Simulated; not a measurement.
# K₂Te: zone-centre modes as displacements

K₂Te, cubic, space group Fm3̄m (No. 225). The arrows show how the atoms move in two of the vibrations at the zone centre; half a period later all arrows turn round. Modes computed with LDA by linear response (a plane-wave cutoff of 925 eV and 6 × 6 × 6 k-points).

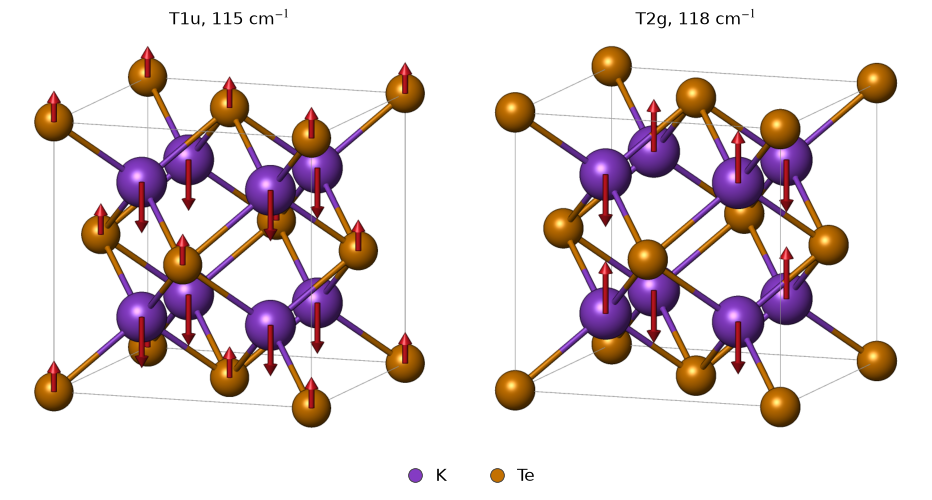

The T1u mode at 115 cm⁻¹ is threefold, so the motion can also point elsewhere; in it K has 62 % of the kinetic energy. It absorbs infrared light. The T2g mode at 118 cm⁻¹ is threefold, so the motion can also point elsewhere; in it only K atoms move. It absorbs no infrared light. For polar vibrations these are the transverse frequencies; the longitudinal partner, which the crystal's own electric field lifts, lies higher.

Measured cost: 60 s on 4 threads of Arm Neoverse V2, shared host (DFPT phonons, LDA, K2Te, 3 atoms, k-mesh 6×6×6, cutoff 925.2 eV).
